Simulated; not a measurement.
# CH₄OSSi: geometry relaxation

System: CH₄OSSi.
Method: RKS PBE0-D4/def2-TZVP.

Figures and captions count atoms from 1; the log counts them from 0 in places.

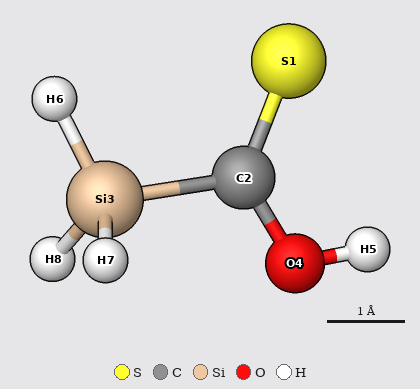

The input geometry (ball-and-stick view, seen at a tilt; atoms are numbered from 1 in the order of the input). Bond lengths as drawn: C–O 1.31 Å, C–S 1.64 Å, C–Si 1.90 Å, H–O 1.00 Å and H–Si 1.48 to 1.49 Å.

## Key numbers

```json
{"quantity": "outcome", "value": "converged"}
{"quantity": "total energy", "value": "−21853.0816 eV"}
{"quantity": "mean-field energy", "value": "−21852.9307 eV"}
{"quantity": "dispersion energy", "value": "−0.1509 eV"}
{"quantity": "SCF solution under orbital rotations", "value": "stable"}
{"quantity": "largest force (length of the vector) at the end", "value": "0.004 eV/Å"}
{"quantity": "dipole moment", "value": "1.32 D"}
{"quantity": "hardware", "value": "8 threads of Intel Xeon, 63 GiB of memory available, shared host"}
{"quantity": "wall time", "value": "4.2 s (CPU time 26 s)"}
{"quantity": "peak memory", "value": "0.58 GiB"}
```

## Input file
```yaml
crystal:
  periodic: [false, false, false]
  atoms:
    - {symbol: S, position_ang: [-0.849890, -0.929688, -1.173422]}
    - {symbol: C, position_ang: [-0.125113, 0.245503, -0.281319]}
    - {symbol: Si, position_ang: [-0.395455, 2.089215, -0.675326]}
    - {symbol: O, position_ang: [0.669300, 0.050323, 0.742809]}
    - {symbol: H, position_ang: [0.785421, -0.928419, 0.930643]}
    - {symbol: H, position_ang: [-1.255717, 2.207706, -1.871375]}
    - {symbol: H, position_ang: [0.930266, 2.716937, -0.906677]}
    - {symbol: H, position_ang: [-1.038601, 2.720723, 0.505340]}
basis:
  gaussian: {orbitals: def2-TZVP}
hamiltonian: {xc: pbe0, dispersion: d4}
relax: {f_tol: 0.005, max_steps: 200}
```

Launched with:
```bash
dft run in.yaml --threads 8 --pin off --events-out ev --progress --plain --max-ram 19148MiB
```

## The program's output
```
Functional definition: PBE0
  name "PBE0"
  cite "Adamo & Barone, J. Chem. Phys. 110, 6158 (1999) doi:10.1063/1.478522"
  cite "Perdew, Burke & Ernzerhof, Phys. Rev. Lett. 77, 3865 (1996) doi:10.1103/PhysRevLett.77.3865"
  parent pbe
  parameter a = 0.25
  parameter kappa = 0.804
  parameter beta = 0.06672455060314922
  exchange = (1 - a)*pbe_x(kappa = kappa, mu = beta*pi^2/3) + a*exact_x
  correlation = pbe_c(beta = beta)
1046 factors; their error is unknown
mean field evaluation 1: about -21849.2562 eV, gradient 4.3e1 eV
mean field evaluation 2: about -21841.3539 eV, gradient 7.4e1 eV
mean field evaluation 4: about -21852.7956 eV, gradient 3.2e0 eV
mean field evaluation 8: about -21852.8827 eV, gradient 3.0e-1 eV
mean field -21852.88274703 eV, -803.0786285376 hartree, gradient 7.0e-5 eV, S^2 0.000000; 0 other end points of the search recorded, 0 dependent functions left out
the calculation of the forces begins
reference -21852.88277696 eV, -803.0786296372 hartree; 24, 24 occupied and 136, 136 virtual orbitals, 1046 factors
relax step   1: F+E_penalty+E_count = -21853.03371308 eV  Δ(F+E_penalty+E_count) = +0.000e0 eV  max|allowed force component| = 1.331e0 eV/Å  Δτ_max = 0.0000 Å  (27 SCF iters, accepted)
these checks for a lower state are left out or cut short: starts, cluster_reference, orbital_swaps, neighbouring_geometries, increment
1046 factors; their error is unknown
mean field evaluation 16: about -21852.8488 eV, gradient 2.2e0 eV
mean field -21852.91885858 eV, -803.0799556124 hartree, gradient 2.5e-5 eV, S^2 0.000000; 0 other end points of the search recorded, 0 dependent functions left out
the calculation of the forces begins
reference -21852.91888850 eV, -803.0799567119 hartree; 24, 24 occupied and 136, 136 virtual orbitals, 1046 factors
relax step   2: F+E_penalty+E_count = -21853.06981726 eV  Δ(F+E_penalty+E_count) = -3.610e-2 eV  max|allowed force component| = 5.645e-1 eV/Å  Δτ_max = 0.0283 Å  (34 SCF iters, accepted)
these checks for a lower state are left out or cut short: starts, cluster_reference, orbital_swaps, neighbouring_geometries, increment
1046 factors; their error is unknown
mean field -21852.92968707 eV, -803.0803535521 hartree, gradient 2.6e-5 eV, S^2 0.000000; 0 other end points of the search recorded, 0 dependent functions left out
the calculation of the forces begins
reference -21852.92971698 eV, -803.0803546511 hartree; 24, 24 occupied and 136, 136 virtual orbitals, 1046 factors
relax step   3: F+E_penalty+E_count = -21853.08063262 eV  Δ(F+E_penalty+E_count) = -1.082e-2 eV  max|allowed force component| = 1.208e-1 eV/Å  Δτ_max = 0.0247 Å  (33 SCF iters, accepted)
these checks for a lower state are left out or cut short: starts, cluster_reference, orbital_swaps, neighbouring_geometries, increment
1046 factors; their error is unknown
mean field evaluation 32: about -21852.9298 eV, gradient 3.1e-1 eV
mean field -21852.92994239 eV, -803.0803629349 hartree, gradient 2.5e-5 eV, S^2 0.000000; 0 other end points of the search recorded, 0 dependent functions left out
the calculation of the forces begins
reference -21852.92997229 eV, -803.0803640336 hartree; 24, 24 occupied and 136, 136 virtual orbitals, 1046 factors
relax step   4: F+E_penalty+E_count = -21853.08086460 eV  Δ(F+E_penalty+E_count) = -2.320e-4 eV  max|allowed force component| = 8.674e-2 eV/Å  Δτ_max = 0.0213 Å  (32 SCF iters, accepted)
these checks for a lower state are left out or cut short: starts, cluster_reference, orbital_swaps, neighbouring_geometries, increment
1046 factors; their error is unknown
mean field -21852.92974216 eV, -803.0803555765 hartree, gradient 2.6e-5 eV, S^2 0.000000; 0 other end points of the search recorded, 0 dependent functions left out
the calculation of the forces begins
reference -21852.92977207 eV, -803.0803566757 hartree; 24, 24 occupied and 136, 136 virtual orbitals, 1046 factors
relax step   5: F+E_penalty+E_count = -21853.08066057 eV  Δ(F+E_penalty+E_count) = +2.040e-4 eV  max|allowed force component| = 1.288e-1 eV/Å  Δτ_max = 0.0299 Å  (33 SCF iters, rejected (line search))
these checks for a lower state are left out or cut short: starts, cluster_reference, orbital_swaps, neighbouring_geometries, increment
1046 factors; their error is unknown
mean field -21852.93065275 eV, -803.0803890401 hartree, gradient 2.6e-5 eV, S^2 0.000000; 0 other end points of the search recorded, 0 dependent functions left out
the calculation of the forces begins
reference -21852.93068265 eV, -803.0803901391 hartree; 24, 24 occupied and 136, 136 virtual orbitals, 1046 factors
relax step   6: F+E_penalty+E_count = -21853.08157906 eV  Δ(F+E_penalty+E_count) = -7.145e-4 eV  max|allowed force component| = 3.181e-3 eV/Å  Δτ_max = 0.0148 Å  (33 SCF iters, accepted)
1046 factors; their error is unknown
mean field evaluation 64: about -21852.8684 eV, gradient 1.3e-1 eV
```

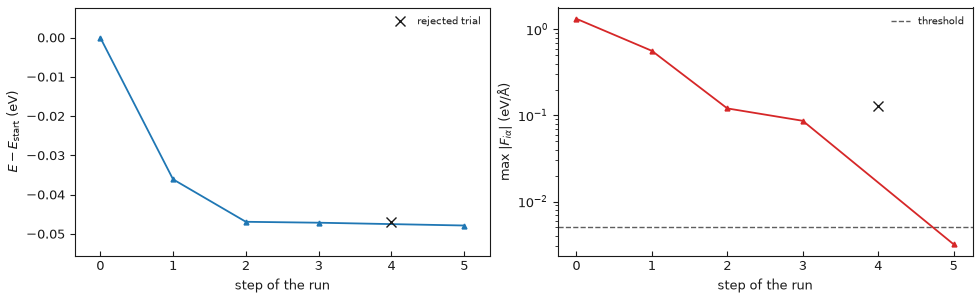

Progress of the relaxation, step by step (the first geometry is step 0 here and step 1 in the log).

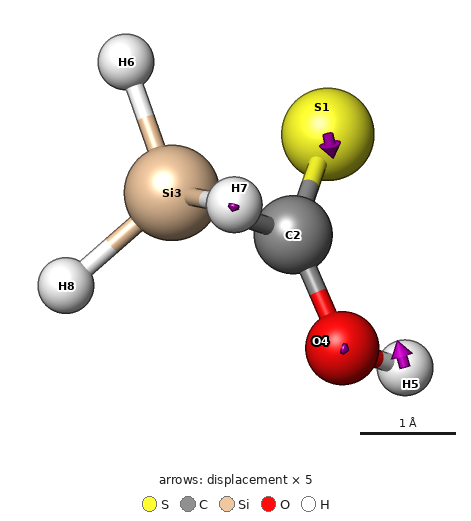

The starting structure with the displacements as pink arrows, magnified 5 times (ball-and-stick view, seen at a tilt). The two geometries are laid on each other by the best rigid fit. The largest move after the best rigid fit is that of H5, 0.061 Å. By element the largest moves are H 0.061 Å, S 0.057 Å, O 0.016 Å, C 0.010 Å, Si 0.005 Å. Distances before and after: O4–H5 1.003 → 0.973 Å, C2–O4 1.311 → 1.331 Å, S1–C2 1.644 → 1.624 Å. Among the angles that change: C2–O4–H5 111.2° → 107.8°, S1–C2–Si3 121.1° → 123.5°, S1–C2–O4 125.8° → 123.4°. After 5 geometry steps the energy has fallen by 0.048 eV. The largest force component goes from 1.3 to 0.0032 eV/Å. The line search rejected the trial step at point 4 (counted from 0) and went back. (Atoms are counted from 1 in the order of the input.)

```
mean field -21852.93065275 eV, -803.0803890401 hartree, gradient 2.6e-5 eV, S^2 0.000000; 1 other end points of the search recorded, 0 dependent functions left out
the calculation of the forces begins
reference -21852.93068265 eV, -803.0803901391 hartree; 24, 24 occupied and 136, 136 virtual orbitals, 1046 factors
Total energy: -21853.08160897 eV, -803.0859365788 hartree
Atom 0 at    -0.838145    -0.950566    -1.122065 Å, force     0.000244     0.000412     0.000859 eV/Å
Atom 1 at    -0.132125     0.249996    -0.287415 Å, force    -0.001938     0.001409    -0.003181 eV/Å
Atom 2 at    -0.394266     2.093854    -0.673289 Å, force     0.001031    -0.003130    -0.000078 eV/Å
Atom 3 at     0.684441     0.044024     0.743735 Å, force     0.001157    -0.000304     0.000105 eV/Å
Atom 4 at     0.758565    -0.917030     0.876841 Å, force    -0.000049    -0.001001     0.002005 eV/Å
Atom 5 at    -1.242359     2.207023    -1.877424 Å, force    -0.000397     0.000674    -0.000167 eV/Å
Atom 6 at     0.933157     2.722491    -0.891639 Å, force     0.000340     0.001849    -0.000201 eV/Å
Atom 7 at    -1.049058     2.722509     0.501929 Å, force    -0.000389     0.000091     0.000658 eV/Å
Dipole moment:     0.157859     0.113979     0.192865 e Å
```

## Trajectory as extended XYZ (Å, eV, eV/Å), 6 frames, from step=1 to step=6
```
8
Properties=species:S:1:pos:R:3:forces:R:3 step=1 energy=-21853.03371
S    -0.8499   -0.9297   -1.1734    0.3966   0.3581   0.5059
C    -0.1251    0.2455   -0.2813   -0.7263  -0.2447  -0.9422
Si   -0.3955    2.0892   -0.6753   -0.0048  -0.0080   0.0127
O     0.6693    0.0503    0.7428    0.6037  -1.3307   0.8414
H     0.7854   -0.9284    0.9306   -0.2971   1.2198  -0.4387
H    -1.2557    2.2077   -1.8714    0.0170  -0.0147   0.0177
H     0.9303    2.7169   -0.9067    0.0067   0.0113   0.0013
H    -1.0386    2.7207    0.5053    0.0043   0.0088   0.0020
8
Properties=species:S:1:pos:R:3:forces:R:3 step=2 energy=-21853.06982
S    -0.8390   -0.9379   -1.1560    0.2215   0.1985   0.2663
C    -0.1252    0.2466   -0.2843   -0.4699  -0.1311  -0.5645
Si   -0.3949    2.0907   -0.6741    0.0210  -0.0021   0.0196
O     0.6702    0.0433    0.7465    0.3654  -0.4634   0.4700
H     0.7700   -0.9206    0.9082   -0.1394   0.4086  -0.1905
H    -1.2535    2.2040   -1.8707    0.0023  -0.0060   0.0033
H     0.9298    2.7216   -0.9048    0.0004   0.0000  -0.0019
H    -1.0372    2.7246    0.5059   -0.0013  -0.0044  -0.0024
8
Properties=species:S:1:pos:R:3:forces:R:3 step=3 energy=-21853.08063
S    -0.8230   -0.9448   -1.1413   -0.0189  -0.0111   0.0255
C    -0.1366    0.2501   -0.2822    0.0582  -0.0271  -0.0882
Si   -0.3943    2.0940   -0.6734   -0.0130  -0.0074   0.0427
O     0.6750    0.0397    0.7508    0.0009   0.1208   0.0626
H     0.7576   -0.9184    0.8869   -0.0218  -0.0769  -0.0351
H    -1.2524    2.2036   -1.8702   -0.0028   0.0025  -0.0053
H     0.9321    2.7212   -0.9058   -0.0046  -0.0124   0.0034
H    -1.0382    2.7268    0.5059    0.0020   0.0116  -0.0057
8
Properties=species:S:1:pos:R:3:forces:R:3 step=4 energy=-21853.08086
S    -0.8381   -0.9504   -1.1279    0.0288   0.0202   0.0526
C    -0.1405    0.2482   -0.2815    0.0045   0.0211  -0.0738
Si   -0.3971    2.0929   -0.6724   -0.0080  -0.0218   0.0192
O     0.6790    0.0455    0.7478   -0.0095   0.0580  -0.0218
H     0.7721   -0.9132    0.8721   -0.0132  -0.0867   0.0208
H    -1.2411    2.2088   -1.8794   -0.0029  -0.0026   0.0064
H     0.9343    2.7126   -0.8889    0.0083   0.0054  -0.0042
H    -1.0484    2.7280    0.5009   -0.0080   0.0065   0.0009
8
Properties=species:S:1:pos:R:3:forces:R:3 step=5 energy=-21853.08066 accepted=F
S    -0.8311   -0.9495   -1.1275    0.0009  -0.0309  -0.0515
C    -0.1208    0.2496   -0.2968   -0.0531   0.0081   0.1288
Si   -0.3925    2.0941   -0.6734    0.0275   0.0001  -0.0264
O     0.6807    0.0415    0.7470    0.0180   0.0592  -0.0377
H     0.7468   -0.9184    0.8871   -0.0022  -0.0287  -0.0108
H    -1.2514    2.2059   -1.8699    0.0059   0.0016  -0.0082
H     0.9318    2.7270   -0.9005   -0.0062   0.0083  -0.0007
H    -1.0433    2.7220    0.5047    0.0093  -0.0178   0.0064
8
Properties=species:S:1:pos:R:3:forces:R:3 step=6 energy=-21853.08158
S    -0.8381   -0.9506   -1.1221    0.0002   0.0004   0.0009
C    -0.1321    0.2500   -0.2874   -0.0019   0.0014  -0.0032
Si   -0.3943    2.0939   -0.6733    0.0010  -0.0031  -0.0001
O     0.6844    0.0440    0.7437    0.0012  -0.0003   0.0001
H     0.7586   -0.9170    0.8768    0.0000  -0.0010   0.0020
H    -1.2424    2.2070   -1.8774   -0.0004   0.0007  -0.0002
H     0.9332    2.7225   -0.8916    0.0003   0.0018  -0.0002
H    -1.0491    2.7225    0.5019   -0.0004   0.0001   0.0007
```

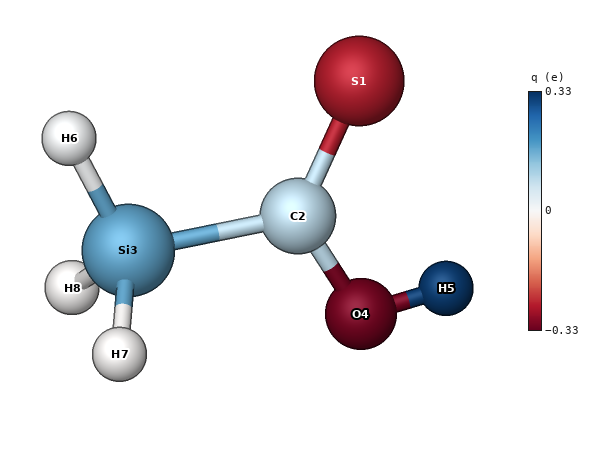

Mulliken charges, as the colour of each atom (ball-and-stick view, seen at a tilt; atoms are numbered from 1 in the order of the input; Mulliken charges depend strongly on the basis). By element: S −0.26, C +0.09, Si +0.17, O −0.31 and H 0.00 to +0.31 e.
